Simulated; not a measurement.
## Run report: C$_{2}$H$_{7}$B, single-point calculation

The run: single-point calculation of C$_{2}$H$_{7}$B. Method and program: RKS CAM-B3LYP-D4/def2-TZVPP.

The geometry comes from this level: PBE0-D4/def2-TZVP.

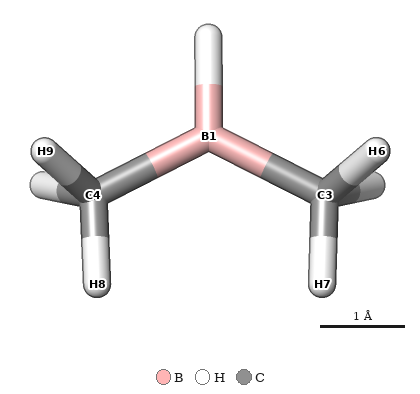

The structure as given in the input (stick view, seen at a tilt; atoms are numbered from 1 in the order of the input).

### Input
```yaml
crystal:
  periodic: [false, false, false]
  atoms:
    - {symbol: B, position_ang: [0.797037, -0.479129, -1.020207]}
    - {symbol: H, position_ang: [1.576762, 0.240235, -1.592094]}
    - {symbol: C, position_ang: [1.312606, -1.246565, 0.234049]}
    - {symbol: C, position_ang: [-0.647868, -0.575921, -1.595376]}
    - {symbol: H, position_ang: [2.171729, -1.868904, -0.048839]}
    - {symbol: H, position_ang: [1.723168, -0.535870, 0.962421]}
    - {symbol: H, position_ang: [0.575402, -1.877105, 0.734966]}
    - {symbol: H, position_ang: [-1.329678, -1.227832, -1.045723]}
    - {symbol: H, position_ang: [-1.090527, 0.426360, -1.657155]}
    - {symbol: H, position_ang: [-0.602625, -0.915162, -2.638522]}
basis:
  gaussian: {orbitals: def2-TZVPP}
hamiltonian: {xc: {name: CAM-B3LYP}, dispersion: d4}
```

Run on 8 threads of Oxide Virtual Turin-like, 27 GiB of memory available, shared host.

Launched with:
```bash
dft run in.yaml --threads 8 --pin off --events-out ev --progress --plain --max-ram 19148MiB
```

### Log
```
Functional definition: CAM-B3LYP
  name "CAM-B3LYP"
  cite "Yanai, Tew & Handy, Chem. Phys. Lett. 393, 51 (2004) doi:10.1016/j.cplett.2004.06.011"
  cite "Iikura, Tsuneda, Yanai & Hirao, J. Chem. Phys. 115, 3540 (2001) doi:10.1063/1.1383587"
  cite "Becke, Phys. Rev. A 38, 3098 (1988) doi:10.1103/PhysRevA.38.3098"
  cite "Lee, Yang & Parr, Phys. Rev. B 37, 785 (1988) doi:10.1103/PhysRevB.37.785"
  cite "Vosko, Wilk & Nusair, Can. J. Phys. 58, 1200 (1980) doi:10.1139/p80-159"
  parameter alpha = 0.19
  parameter beta = 0.46
  parameter omega = 0.33/bohr
  parameter ac = 0.81
  # Exact exchange under (alpha + beta erf(omega r))/r, Becke's under what is left of 1/r.
  exchange = (1 - alpha - beta)*b88_x + beta*b88_x_sr(omega) + alpha*exact_x + beta*exact_x_lr(omega)
  correlation = (1 - ac)*vwn5_c + ac*lyp_c
942 factors; their error is unknown
276 factors; integrals over basis functions are off by at most 1.4e-5 eV
mean field evaluation 1: about -2856.8543 eV, gradient 5.6e1 eV
mean field evaluation 2: about -2858.4894 eV, gradient 4.7e1 eV
mean field evaluation 4: about -2863.8091 eV, gradient 4.3e-1 eV
mean field evaluation 8: about -2863.7947 eV, gradient 4.8e-1 eV
mean field -2863.79501798 eV, -105.2425257608 hartree, gradient 1.5e-5 eV, S^2 0.000000; 0 other end points of the search recorded, 0 dependent functions left out
reference -2863.79514591 eV, -105.2425304621 hartree; 12, 12 occupied and 179, 179 virtual orbitals, 942 factors
Total energy: -2863.89484532 eV, -105.2461943478 hartree
```

### Results in brief

| quantity | value |
| --- | --- |
| outcome | converged |
| total energy | −2863.8948 eV |
| mean-field energy | −2863.7951 eV |
| dispersion energy | −0.0997 eV |
| SCF solution under orbital rotations | stable |
| wall time | 1.9 s (CPU time 7.3 s) |
| peak memory | 0.58 GiB |
